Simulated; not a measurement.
# H_i in ZnSe by PBEsol and r²SCAN

An H interstitial, placed behind a Se atom, on its antibonding side (H_i) in ZnSe (F4̄3m), in a supercell of 54 atoms, run with PBEsol and with r²SCAN, both on r²SCAN geometries. Chemical potentials are those of the pure elements in each functional. Each panel has its own valence edge at zero. The table lists the levels that lie inside the gap in both.

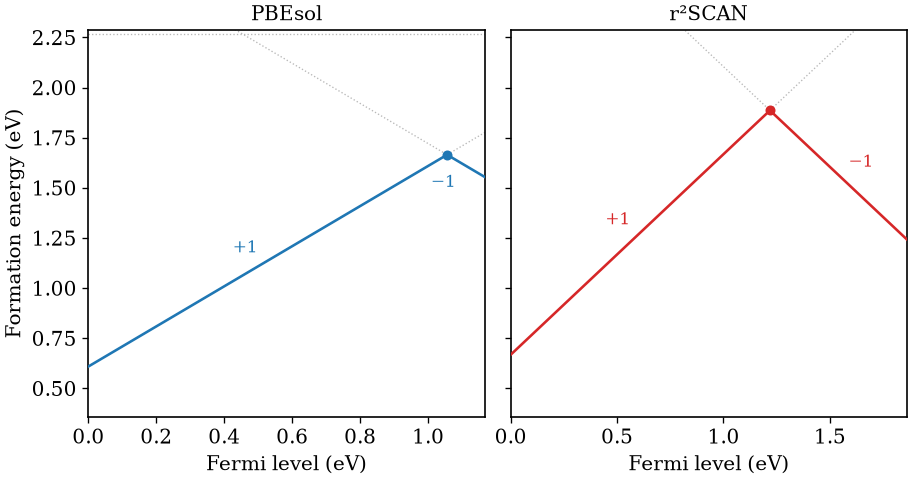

| level above the valence edge (eV) | PBEsol | r²SCAN |
| --- | --- | --- |
| ε(+1/−1) | 1.06 | 1.22 |
| gap | 1.17 | 1.86 |

The gap opens from 1.17 eV in PBEsol to 1.86 eV in r²SCAN. Through the gap the lowest state goes +1 → −1 in both. ε(+1/−1) moves up by 0.16 eV, counted from each one's valence edge. Charge states from +1 to −1 were run. Only this site was run; in some charge states another one may be lower. Levels within about 0.2 eV of a band edge can't be told from shallow ones in a cell of 54 atoms. Dotted lines continue the other charge states.

Unless a measurement is named, the values are calculated.

Wall times in the study that this comes from, which may hold more runs than are used here, all on 4 threads of Arm Neoverse V2, shared host:

| run | level | formula | atoms | charge | k-mesh | cutoff | runs | wall time |
| --- | --- | --- | --- | --- | --- | --- | --- | --- |
| relaxation of atoms | r2SCAN | Zn27HSe27 | 55 | -1 to +1 | 1×1×1 | 500 eV | 2 | 6.7 to 14 min each |
| relaxation of atoms | r2SCAN, spin-polarised | Zn27HSe27 | 55 | 0 | 1×1×1 | 500 eV | 1 | 16 min |
| relaxation of atoms and bands | r2SCAN | ZnSe | 2 | 0 | 3×3×3 | 500 eV | 1 | 3.5 s |
| SCF, from a saved state | r2SCAN | Zn27HSe27 | 55 | -1 to +1 | 2×2×2 | 500 eV | 2 | 5.2 min each |
| SCF, from a saved state | r2SCAN, spin-polarised | Zn27HSe27 | 55 | 0 | 2×2×2 | 500 eV | 2 | 13 to 14 min each |
| SCF and fields at the nuclei, from a saved state | r2SCAN, spin-polarised | Zn27HSe27 | 55 | 0 | 2×2×2 | 500 eV | 1 | 14 min |
| SCF and bands | r2SCAN | ZnSe | 2 | 0 | 6×6×6 | 500 eV | 1 | 3.5 s |
| place-levels (post-processing) | r2SCAN | Zn27HSe27 | 55 | 0 | – | – | 1 | 0.27 s |
| SCF | PBEsol | Zn27HSe27 | 55 | -1 to +1 | 2×2×2 | 420 eV | 2 | 4.6 to 4.8 min each |
| SCF and fields at the nuclei | PBEsol, spin-polarised | Zn27HSe27 | 55 | 0 | 2×2×2 | 420 eV | 1 | 9.1 min |
| SCF and bands | PBEsol | ZnSe | 2 | 0 | 6×6×6 | 420 eV | 1 | 2.1 s |
| place-levels (post-processing) | PBEsol | Zn27HSe27 | 55 | 0 | – | – | 1 | 0.17 s |

Each time is that of one step. Some steps read the files of earlier runs, which need not all be listed here.
